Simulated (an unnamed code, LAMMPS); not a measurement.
# Amorphous Cd13Zn17Se30 (60 atoms) in motion

How do the atoms of amorphous Cd13Zn17Se30 (60 atoms) move, and what local order do they keep?

Method: Kohn-Sham DFT, PBE, PAW (set soft_2, large core), plane waves, in the unnamed code.

## (1) The structure

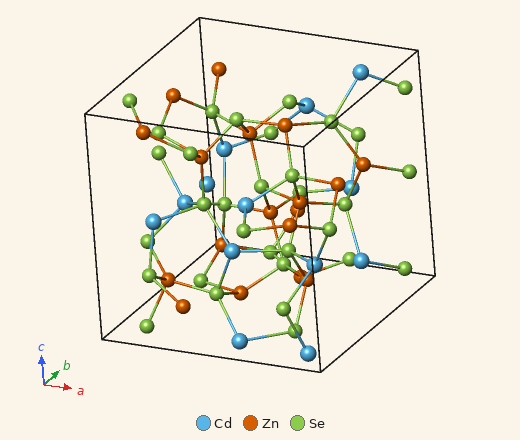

Start, viewed slightly off an axis; cadmium blue, zinc orange, selenium green. Bonds to atoms that aren't drawn are left out. Some periodic images of atoms are drawn too.

The cell holds 60 atoms: 13 Cd, 17 Zn and 30 Se. Cell: a = 11.741 Å, b = 11.741 Å, c = 11.741 Å, α = 90.0°, β = 90.0°, γ = 90.0°. 60 atoms (13 Cd, 17 Zn, 30 Se) placed at random at 5.07 g/cm³, melted at 2500 K for 10 ps at fixed volume with the Stillinger-Weber II-VI potential (Zhou et al., Phys. Rev. B 88, 085309 (2013)). Quenched from 2500 K to 300 K at 5 K/ps and fixed volume, annealed at 800 K for 20 ps, held 5 ps.

Before any run, some limits are plain. The quench rate of 5 K/ps is many orders above laboratory rates, so the cell is likely richer in defects and strain than a real sample. The network of bonds at the start is that of the classical potential that made the cell. The Brillouin zone is sampled at Γ only, in a cell whose shortest periodic width is 12 Å.

## (2) The classical run that made the cell

A classical potential supplies the starting structure, since it reaches far longer times than DFT.

This step: classical MD, Stillinger-Weber II-VI potential (Zhou et al., Phys. Rev. B 88, 085309 (2013)) (LAMMPS 22 Jul 2025 - Update 4).

in.lmp

```
# melt-quench of Cd13Zn17Se30
units metal
atom_style atomic
boundary p p p
region box block 0 11.7405 0 11.7405 0 11.7405
create_box 3 box
mass 1 112.4140   # Cd
mass 2 65.3800   # Zn
mass 3 78.9710   # Se
create_atoms 1 random 13 663972 NULL overlap 2.16 maxtry 2000
create_atoms 2 random 17 663979 NULL overlap 2.16 maxtry 2000
create_atoms 3 random 30 663986 NULL overlap 2.16 maxtry 2000
pair_style sw
pair_coeff * * CdTeZnSeHgS0.sw Cd Zn Se
neigh_modify delay 0 every 1 check yes
thermo_style custom step time temp pe press density
thermo_modify norm yes
timestep 0.001
thermo 100
min_style cg
minimize 1e-4 1e-4 200 2000
reset_timestep 0
velocity all create 2500 663973 mom yes dist gaussian
fix lim all nve/limit 0.05
fix lan all langevin 2500 2500 0.1 663974 zero yes
thermo 500
run 1000 post no
unfix lim
unfix lan
thermo 1666
fix md all nvt temp 2500 2500 0.1
run 10000 post no
unfix md
thermo 44000
# [... 12 lines left out ...]
fix md all nvt temp 800 300 0.1
run 10000 post no
unfix md
thermo 2500
fix md all nvt temp 300 300 0.1
run 5000 post no
unfix md
write_dump all custom glass.dump id type xs ys zs modify sort id
```

On the command line:

```bash
$ lmp -in in.lmp -log none -nocite
```

Numbers of over 12 decimals in the logs are rounded to 6 here.

Log:

```text
LAMMPS (22 Jul 2025 - Update 4)
Created orthogonal box = (0 0 0) to (11.7405 11.7405 11.7405)
Created 13 atoms
Created 17 atoms
Created 30 atoms
   Step          Time           Temp          PotEng         Press         Density
         0   0              0              0.67610024     442052.36      5.0709527
        88   0.088          0             -2.010866      -12421.85       5.0709527
88 steps with 60 atoms
Minimization stats:
  Stopping criterion = energy tolerance
  Energy initial, next-to-last, final =
     0.676100242227576  -2.01068032418207  -2.01086597983909
  Force two-norm initial, final = 98.413629 0.44620153
  Iterations, force evaluations = 88 124
   Step          Time           Temp          PotEng         Press         Density
         0   0              2500          -2.010866       162.07145      5.0709527
       500   0.5            2418.0538     -1.6923585      57320.416      5.0709527
[... 12 lines left out ...]
   Step          Time           Temp          PotEng         Press         Density
[... 12 lines left out ...]
440000 steps with 60 atoms
   Step          Time           Temp          PotEng         Press         Density
[... 4 lines left out ...]
5000 steps with 60 atoms
   Step          Time           Temp          PotEng         Press         Density
[... 8 lines left out ...]
20000 steps with 60 atoms
   Step          Time           Temp          PotEng         Press         Density
[... 4 lines left out ...]
10000 steps with 60 atoms
   Step          Time           Temp          PotEng         Press         Density
    486000   486            244.97148     -2.2707116     -13757.741      5.0709527
    487500   487.5          334.65455     -2.2647697     -12004.829      5.0709527
    490000   490            324.40207     -2.2671993     -15091.987      5.0709527
    491000   491            280.47885     -2.2628685     -10925.721      5.0709527
5000 steps with 60 atoms
```

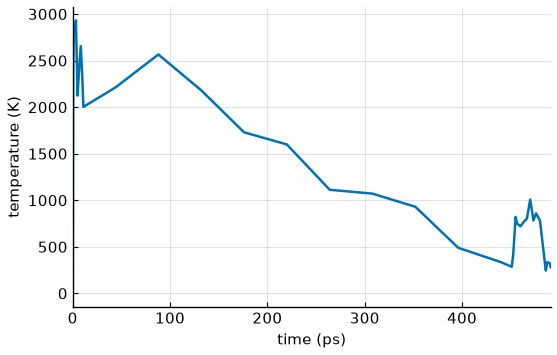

Temperature against time.

## (3) Dynamics at 400 K

A Nosé–Hoover thermostat steers the temperature while disturbing the dynamics little. The time step is 2.0 fs.

input.yaml

```yaml
crystal:
  lattice:
    - [11.7405, 0.0, 0.0]
    - [0.0, 11.7405, 0.0]
    - [0.0, 0.0, 11.7405]
  atoms:
    - { symbol: Cd, position: [0.59733, 0.20467, 0.59457] }
    - { symbol: Cd, position: [0.69845, 0.9015, 0.38832] }
    - { symbol: Cd, position: [0.88588, 0.11268, 0.01874] }
    - { symbol: Cd, position: [0.82944, 0.81973, 0.95524] }
    - { symbol: Cd, position: [0.49346, 0.24802, 0.35734] }
    - { symbol: Cd, position: [0.90298, 0.57522, 0.23426] }
    - { symbol: Cd, position: [0.19534, 0.77611, 0.54088] }
    - { symbol: Cd, position: [0.49728, 0.94294, 0.70564] }
    - { symbol: Cd, position: [0.01194, 0.93786, 0.28904] }
    - { symbol: Cd, position: [0.20279, 0.13628, 0.4937] }
    - { symbol: Cd, position: [0.55551, 0.14377, 0.01177] }
    - { symbol: Cd, position: [0.1712, 0.46301, 0.43279] }
    - { symbol: Cd, position: [0.88124, 0.22877, 0.36182] }
    - { symbol: Zn, position: [0.12139, 0.52212, 0.876] }
    - { symbol: Zn, position: [0.70527, 0.46892, 0.16768] }
    - { symbol: Zn, position: [0.35842, 0.29208, 0.73634] }
    - { symbol: Zn, position: [0.24798, 0.02851, 0.94172] }
    - { symbol: Zn, position: [0.19426, 0.7023, 0.14781] }
    - { symbol: Zn, position: [0.398, 0.46302, 0.06646] }
    - { symbol: Zn, position: [0.41424, 0.60689, 0.71412] }
    - { symbol: Zn, position: [0.38794, 0.99845, 0.20346] }
    - { symbol: Zn, position: [0.45189, 0.66185, 0.34704] }
    - { symbol: Zn, position: [0.9498, 0.34977, 0.67671] }
    - { symbol: Zn, position: [0.90668, 0.00434, 0.63649] }
    - { symbol: Zn, position: [0.88677, 0.68064, 0.61448] }
    - { symbol: Zn, position: [0.69109, 0.48418, 0.50161] }
    - { symbol: Zn, position: [0.14707, 0.86769, 0.84881] }
    - { symbol: Zn, position: [0.50817, 0.77118, 0.02151] }
    - { symbol: Zn, position: [0.66918, 0.45029, 0.85502] }
    - { symbol: Zn, position: [0.17929, 0.26227, 0.17848] }
    - { symbol: Se, position: [0.48731, 0.53943, 0.51856] }
    - { symbol: Se, position: [0.69316, 0.35697, 0.34357] }
    - { symbol: Se, position: [0.03182, 0.52707, 0.60666] }
    - { symbol: Se, position: [0.95326, 0.95352, 0.84738] }
    - { symbol: Se, position: [0.3398, 0.31902, 0.51341] }
    - { symbol: Se, position: [0.19847, 0.07607, 0.27966] }
    - { symbol: Se, position: [0.77047, 0.65028, 0.79955] }
    - { symbol: Se, position: [0.24395, 0.65861, 0.35387] }
    - { symbol: Se, position: [0.45303, 0.43881, 0.85396] }
    - { symbol: Se, position: [0.99569, 0.86144, 0.52066] }
    - { symbol: Se, position: [0.83034, 0.03643, 0.24066] }
    - { symbol: Se, position: [0.5322, 0.59471, 0.15694] }
    - { symbol: Se, position: [0.7242, 0.30613, 0.01207] }
    - { symbol: Se, position: [0.03099, 0.38172, 0.27576] }
    - { symbol: Se, position: [0.11257, 0.17749, 0.99923] }
    - { symbol: Se, position: [0.73021, 0.36886, 0.67489] }
    - { symbol: Se, position: [0.52993, 0.74816, 0.81126] }
    - { symbol: Se, position: [0.15119, 0.32503, 0.7976] }
    - { symbol: Se, position: [0.20992, 0.67473, 0.7527] }
    - { symbol: Se, position: [0.41159, 0.11186, 0.83638] }
    - { symbol: Se, position: [0.39948, 0.2609, 0.14943] }
    - { symbol: Se, position: [0.78999, 0.67805, 0.42466] }
    - { symbol: Se, position: [0.99176, 0.77038, 0.12974] }
    - { symbol: Se, position: [0.32322, 0.94414, 0.5599] }
    - { symbol: Se, position: [0.65446, 0.92303, 0.05653] }
    - { symbol: Se, position: [0.19364, 0.50445, 0.07287] }
    - { symbol: Se, position: [0.32079, 0.86822, 0.06207] }
    - { symbol: Se, position: [0.69554, 0.99758, 0.58394] }
    - { symbol: Se, position: [0.47528, 0.8737, 0.34776] }
    - { symbol: Se, position: [0.99184, 0.17696, 0.55718] }
kpoints:
  mp_grid: { grid: [1, 1, 1] }
hamiltonian:
  xc: pbe
  pseudopotentials: { kind: paw, core: large }
scf:
  occupations: { method: gaussian, width: 0.05 }
output:
  forces: true
md:
  timestep: 2.0
  n_steps: 80
  ensemble: nvt_nose_hoover
  temperature: 400
  initial_velocities: maxwell_boltzmann
  seed: 2376
```

On the command line:

```bash
$ dft run input.yaml --threads 4 --pin off --max-ram 8192MiB --backend cpu --events-out ev --progress --plain --runs-dir out
```

Log:

```text
Warning: md: disabling space-group detection — thermal motion breaks the input geometry's symmetry, so no spatial operation reduces the k-mesh or symmetrises the density; time reversal is kept, so that k and −k are solved as one point where they differ and the mesh holds both, and exact exchange and, on two spinor components, a DFT+U term hold to it where the run has them: [...]
Engine: dft, x86_64-unknown-linux-gnu
Pseudopotentials: kind: paw
Pseudopotential: Cd, paw, valence charge 20, recommended cutoff 420 eV (normal), Cd.paw
Pseudopotential: Zn, paw, valence charge 12, recommended cutoff 420 eV (normal), Zn.paw
Pseudopotential: Se, paw, valence charge 6, recommended cutoff 420 eV (normal), Se.paw#standard-large-core
[... 5 lines on functional and potentials left out ...]
Crystal: 60 atoms, lattice volume = 1618.303 Å³
Basis set: ecut = 420 eV, 31463 PW (Γ), exchange–correlation on 160×160×160 points (8 copies of the dense FFT grid, shifted against one another)
Bands: 387, of which v1, the nominal top of the filled ones, is band 322 counted from 1 (321 counted from 0)
Symmetry: 1 space group operations
k-points: 1
[... 7 lines on functional and potentials left out ...]
Initial density: superposition of atomic densities (chi_scale 0.1, normalization cell, long waves kept (reshape's long-wave potential 0.28 eV rms))
Initial wavefunctions: pseudopotential atomic-orbital guess
Functional: x = pbe(κ = 0.804, μ = 0.219515), c = pbe(β = 0.066725)
SCF iter   1: F=—  HF=-241104.455802 eV  |F-HF|=—  |Δ(HF+E_count)|=         —  Δρ=3.09e-2  dr2=2.58e1  ethr=3.10e-3  ⟨swp⟩=8.0  Hψ=1611  notcnv=0  defer=42
preconditioner: auto → LDOS  [insulator: Δε(μ)=0.104 eV  Ē_g=10.249 eV  σ=0.050 eV  W_gap=0.86  n_scr=364 (ndim 8)  ℏωp=21.4 eV  f_vac=0.064  D(μ)=15.18/eV (n_scr^D=56)  ε∞_Penn≈5.4  β→1.0]
SCF iter   2: F=—  HF=-241109.143466 eV  |F-HF|=—  |Δ(HF+E_count)|=    4.69e0  Δρ=3.48e-2  dr2=4.94e1  ethr=3.10e-3  ⟨swp⟩=3.0  Hψ=781  notcnv=0  defer=58
SCF iter   3: F=—  HF=-241100.229646 eV  |F-HF|=—  |Δ(HF+E_count)|=    8.91e0  Δρ=7.00e-3  dr2=2.18e0  ethr=3.10e-3  ⟨swp⟩=3.0  Hψ=697  notcnv=0  defer=59
SCF iter   4: F=—  HF=-241100.405564 eV  |F-HF|=—  |Δ(HF+E_count)|=   1.76e-1  Δρ=8.79e-3  dr2=6.10e0  ethr=3.38e-4  ⟨swp⟩=3.0  Hψ=696  notcnv=0  defer=59  recentre
SCF iter   5: F=—  HF=-241099.960303 eV  |F-HF|=—  |Δ(HF+E_count)|=   4.45e-1  Δρ=1.99e-3  dr2=1.81e-1  ethr=3.38e-4  ⟨swp⟩=2.0  Hψ=471  notcnv=0  defer=59
SCF iter   6: F=—  HF=-241099.964145 eV  |F-HF|=—  |Δ(HF+E_count)|=   3.84e-3  Δρ=1.71e-3  dr2=9.76e-2  ethr=2.81e-5  ⟨swp⟩=2.0  Hψ=621  notcnv=0  defer=59
SCF iter   7: F=—  HF=-241099.953396 eV  |F-HF|=—  |Δ(HF+E_count)|=   1.07e-2  Δρ=7.42e-4  dr2=2.58e-2  ethr=1.52e-5  ⟨swp⟩=2.0  Hψ=393  notcnv=0  defer=59
SCF iter   8: F=—  HF=-241099.951936 eV  |F-HF|=—  |Δ(HF+E_count)|=   1.46e-3  Δρ=5.44e-4  dr2=1.17e-2  ethr=4.00e-6  ⟨swp⟩=3.0  Hψ=634  notcnv=0  defer=59
SCF iter   9: F=—  HF=-241099.950906 eV  |F-HF|=—  |Δ(HF+E_count)|=   1.03e-3  Δρ=3.40e-4  dr2=6.03e-3  ethr=1.82e-6  ⟨swp⟩=2.0  Hψ=502  notcnv=0  defer=59
SCF iter  10: F=—  HF=-241099.950462 eV  |F-HF|=—  |Δ(HF+E_count)|=   4.44e-4  Δρ=2.10e-4  dr2=1.88e-3  ethr=9.36e-7  ⟨swp⟩=2.0  Hψ=330  notcnv=0  defer=59
SCF iter  11: F=—  HF=-241099.950193 eV  |F-HF|=—  |Δ(HF+E_count)|=   2.69e-4  Δρ=1.38e-4  dr2=8.18e-4  ethr=2.92e-7  ⟨swp⟩=2.0  Hψ=486  notcnv=0  defer=59
SCF iter  12: F=—  HF=-241099.950476 eV  |F-HF|=—  |Δ(HF+E_count)|=   2.82e-4  Δρ=8.12e-5  dr2=3.14e-4  ethr=1.27e-7  ⟨swp⟩=2.0  Hψ=495  notcnv=0  defer=59
SCF iter  13: F=—  HF=-241099.950427 eV  |F-HF|=—  |Δ(HF+E_count)|=   4.89e-5  Δρ=4.32e-5  dr2=7.64e-5  ethr=4.87e-8  ⟨swp⟩=2.0  Hψ=472  notcnv=0  defer=59
SCF iter  14: F=—  HF=-241099.950278 eV  |F-HF|=—  |Δ(HF+E_count)|=   1.49e-4  Δρ=2.95e-5  dr2=3.16e-5  ethr=1.19e-8  ⟨swp⟩=2.0  Hψ=573  notcnv=0  defer=59
SCF iter  15: F=—  HF=-241099.950301 eV  |F-HF|=—  |Δ(HF+E_count)|=   2.39e-5  Δρ=2.33e-5  dr2=2.06e-5  ethr=4.91e-9  ⟨swp⟩=2.0  Hψ=504  notcnv=0  defer=59
SCF iter  16: F=—  HF=-241099.950299 eV  |F-HF|=—  |Δ(HF+E_count)|=   2.84e-6  Δρ=1.23e-5  dr2=6.64e-6  ethr=3.20e-9  ⟨swp⟩=2.0  Hψ=507  notcnv=0  defer=59
SCF iter  17: F=—  HF=-241099.950298 eV  |F-HF|=—  |Δ(HF+E_count)|=   6.01e-7  Δρ=8.92e-6  dr2=3.08e-6  ethr=1.03e-9  ⟨swp⟩=2.0  Hψ=478  notcnv=0  defer=59
SCF iter  18: F=—  HF=-241099.950298 eV  |F-HF|=—  |Δ(HF+E_count)|=   2.72e-7  Δρ=6.43e-6  dr2=1.72e-6  ethr=4.78e-10  ⟨swp⟩=2.0  Hψ=571  notcnv=0  defer=59
SCF iter  19: F=—  HF=-241099.950298 eV  |F-HF|=—  |Δ(HF+E_count)|=   1.55e-7  Δρ=4.18e-6  dr2=7.83e-7  ethr=2.67e-10  ⟨swp⟩=2.0  Hψ=503  notcnv=0  defer=59
SCF iter  20: F=—  HF=-241099.950298 eV  |F-HF|=—  |Δ(HF+E_count)|=   6.47e-8  Δρ=3.29e-6  dr2=4.33e-7  ethr=1.22e-10  ⟨swp⟩=2.0  Hψ=570  notcnv=0  defer=59
SCF iter  21: F=—  HF=-241099.950297 eV  |F-HF|=—  |Δ(HF+E_count)|=   3.66e-8  Δρ=2.49e-6  dr2=2.21e-7  ethr=6.72e-11  ⟨swp⟩=2.0  Hψ=498  notcnv=0  defer=59
SCF iter  22: F=—  HF=-241099.950297 eV  |F-HF|=—  |Δ(HF+E_count)|=   3.40e-8  Δρ=1.32e-6  dr2=7.71e-8  ethr=3.43e-11  ⟨swp⟩=2.0  Hψ=504  notcnv=0  defer=59
[...]
md step     6: t =    12.00 fs  T =   402.1 K  F+E_penalty+E_count = -241099.96654961 eV  E_kin = 3.066724 eV  conserved = -241096.89979736 eV  (3 SCF iters)
md step     7: t =    14.00 fs  T =   402.9 K  F+E_penalty+E_count = -241099.97288927 eV  E_kin = 3.073028 eV  conserved = -241096.89980258 eV  (3 SCF iters)
md step     8: t =    16.00 fs  T =   403.9 K  F+E_penalty+E_count = -241099.98005483 eV  E_kin = 3.080141 eV  conserved = -241096.89980708 eV  (3 SCF iters)
md step     9: t =    18.00 fs  T =   404.9 K  F+E_penalty+E_count = -241099.98798860 eV  E_kin = 3.087997 eV  conserved = -241096.89981112 eV  (3 SCF iters)
md step    10: t =    20.00 fs  T =   406.0 K  F+E_penalty+E_count = -241099.99665506 eV  E_kin = 3.096559 eV  conserved = -241096.89981265 eV  (14 SCF iters)
md step    11: t =    22.00 fs  T =   407.2 K  F+E_penalty+E_count = -241100.00604917 eV  E_kin = 3.105812 eV  conserved = -241096.89981152 eV  (4 SCF iters)
md step    12: t =    24.00 fs  T =   408.6 K  F+E_penalty+E_count = -241100.01620410 eV  E_kin = 3.115781 eV  conserved = -241096.89980828 eV  (4 SCF iters)
md step    13: t =    26.00 fs  T =   410.0 K  F+E_penalty+E_count = -241100.02719672 eV  E_kin = 3.126537 eV  conserved = -241096.89980167 eV  (4 SCF iters)
md step    14: t =    28.00 fs  T =   411.5 K  F+E_penalty+E_count = -241100.03915001 eV  E_kin = 3.138191 eV  conserved = -241096.89979168 eV  (5 SCF iters)
md step    15: t =    30.00 fs  T =   413.2 K  F+E_penalty+E_count = -241100.05223032 eV  E_kin = 3.150899 eV  conserved = -241096.89977972 eV  (4 SCF iters)
md step    16: t =    32.00 fs  T =   415.0 K  F+E_penalty+E_count = -241100.06663917 eV  E_kin = 3.164850 eV  conserved = -241096.89976674 eV  (3 SCF iters)
md step    17: t =    34.00 fs  T =   417.0 K  F+E_penalty+E_count = -241100.08259921 eV  E_kin = 3.180250 eV  conserved = -241096.89975355 eV  (4 SCF iters)
md step    18: t =    36.00 fs  T =   419.2 K  F+E_penalty+E_count = -241100.10033455 eV  E_kin = 3.197308 eV  conserved = -241096.89974199 eV  (4 SCF iters)
md step    19: t =    38.00 fs  T =   421.7 K  F+E_penalty+E_count = -241100.12004738 eV  E_kin = 3.216208 eV  conserved = -241096.89973347 eV  (4 SCF iters)
md step    20: t =    40.00 fs  T =   424.5 K  F+E_penalty+E_count = -241100.14189226 eV  E_kin = 3.237082 eV  conserved = -241096.89973000 eV  (12 SCF iters)
md step    21: t =    42.00 fs  T =   427.5 K  F+E_penalty+E_count = -241100.16595167 eV  E_kin = 3.259989 eV  conserved = -241096.89973300 eV  (4 SCF iters)
md step    22: t =    44.00 fs  T =   430.7 K  F+E_penalty+E_count = -241100.19221448 eV  E_kin = 3.284893 eV  conserved = -241096.89974275 eV  (4 SCF iters)
md step    23: t =    46.00 fs  T =   434.2 K  F+E_penalty+E_count = -241100.22055986 eV  E_kin = 3.311644 eV  conserved = -241096.89976045 eV  (3 SCF iters)
[...]
md step    73: t =   146.00 fs  T =   441.3 K  F+E_penalty+E_count = -241101.05216497 eV  E_kin = 3.365261 eV  conserved = -241096.90019699 eV  (4 SCF iters)
md step    74: t =   148.00 fs  T =   439.2 K  F+E_penalty+E_count = -241101.06089193 eV  E_kin = 3.349231 eV  conserved = -241096.90020122 eV  (3 SCF iters)
md step    75: t =   150.00 fs  T =   436.9 K  F+E_penalty+E_count = -241101.06780571 eV  E_kin = 3.331875 eV  conserved = -241096.90020140 eV  (3 SCF iters)
md step    76: t =   152.00 fs  T =   434.5 K  F+E_penalty+E_count = -241101.07298497 eV  E_kin = 3.313343 eV  conserved = -241096.90019720 eV  (3 SCF iters)
md step    77: t =   154.00 fs  T =   431.9 K  F+E_penalty+E_count = -241101.07657526 eV  E_kin = 3.293841 eV  conserved = -241096.90018850 eV  (3 SCF iters)
md step    78: t =   156.00 fs  T =   429.3 K  F+E_penalty+E_count = -241101.07878277 eV  E_kin = 3.273630 eV  conserved = -241096.90017558 eV  (3 SCF iters)
md step    79: t =   158.00 fs  T =   426.5 K  F+E_penalty+E_count = -241101.07986683 eV  E_kin = 3.253014 eV  conserved = -241096.90015951 eV  (3 SCF iters)
md step    80: t =   160.00 fs  T =   423.8 K  F+E_penalty+E_count = -241101.08013106 eV  E_kin = 3.232332 eV  conserved = -241096.90014231 eV  (11 SCF iters)
SCF converged after 11 iterations
Free energy (F): -241101.080131 eV
Harris-Foulkes:  -241101.080131 eV  (|F-HF|=2.82e-8)
Internal energy: -241101.068896 eV  (E = F + TS)
E sigma→0 (E₀):  -241101.074513 eV
Entropy (-TS):   -0.011235 eV (-0.187 meV/atom)
Fermi energy:    5.746566 eV
--- Per-component energies (eV) ---
  E_band       = -7387.908778
  E_kinetic    = 11786.765200
  E_local      = -97608.418338  (includes V_loc(G=0)·N_el)
  E_nonlocal   = 12486.677910
  E_hartree    = 43090.724010
  E_xc         = -10318.679498
  E_vxc        = -6180.371657  (∫ρ·V_xc dr)
  E_paw        = -150306.463258  (= ΣΔE_a)
  E_vpaw       = -14054.012584  (= ΣTr[D̂ρ^β])
  E_aug_tail   = -0.006003  (compensation charges beyond the density's cutoff)
  E_ewald      = -50231.668918
  E_smearing   = -0.011235  (= −TS)
  E_closure    = 0.000000  (closes the sum)
  Σ components = -241101.080131   (vs F -241101.080131, Δ=0.00e0)
--- Forces (eV/Å), atoms counted from 1 ---
  atom   1  Cd    -0.00842162    -1.23514180     0.21990310
  atom   2  Cd    -0.51651422    -0.22468239     0.43881471
  atom   3  Cd    -0.05612596     0.03119666    -0.54235053
  atom   4  Cd     0.07686041     0.05046149    -0.43075899
  atom   5  Cd    -0.41543124    -0.04495502    -0.15836386
  atom   6  Cd    -0.15687396    -0.02902683    -0.11494464
  atom   7  Cd    -0.27942374    -0.84470923    -0.63411689
  atom   8  Cd    -0.26328873     0.13957499     0.21365930
  atom   9  Cd     0.17853555     0.50080662     0.26118811
  atom  10  Cd     1.68890727     0.18521526     0.09432595
  atom  11  Cd    -0.00469972     0.36994853    -0.16711541
  atom  12  Cd     0.44859318    -0.19968767    -0.18023935
  atom  13  Cd    -0.50889745     0.20875033    -0.65259700
  atom  14  Zn    -0.36184529    -0.05980433     0.09499862
[...]
atom  59  Se    -0.03577317     0.81374417    -0.20226335
  atom  60  Se    -0.52838153     0.51281051     0.70934073
  max |Σ_I F_I| component: 2.26e-6 eV/Å
--- MD trajectory: 80 steps, t = 0.0 → 160.0 fs ---
  final state: T = 423.8 K   F+E_penalty+E_count = -241101.08013106 eV   E_kin = 3.232332 eV
  conserved energy: peak-to-peak 4.714e-4 eV (7.857e-6 eV/atom) over 160.0 fs
```

Wall time 16 min (4 threads of Intel Xeon Platinum 8375C at 2.90GHz (Ice Lake), shared host); peak memory 2.3 GiB.

Reading the cycles: dr2 is the Hartree energy of the density residual (eV), the measure of convergence; HF is the Harris–Foulkes estimate of the energy, which meets the free energy F at convergence.

The program notes that potentials were chosen by core size and it switched symmetry off.

(Continued in part 2 of 3.)

[Logs are printed without paths, hosts, clocks, repeated set-up lines and the standing remarks that a program may print on its own settings, such as how far it seeks lower states.]

[Hosts, paths, dates, database ids (printed as entryN), source tags and the programs' standing remarks are cut or masked in the printed files.]
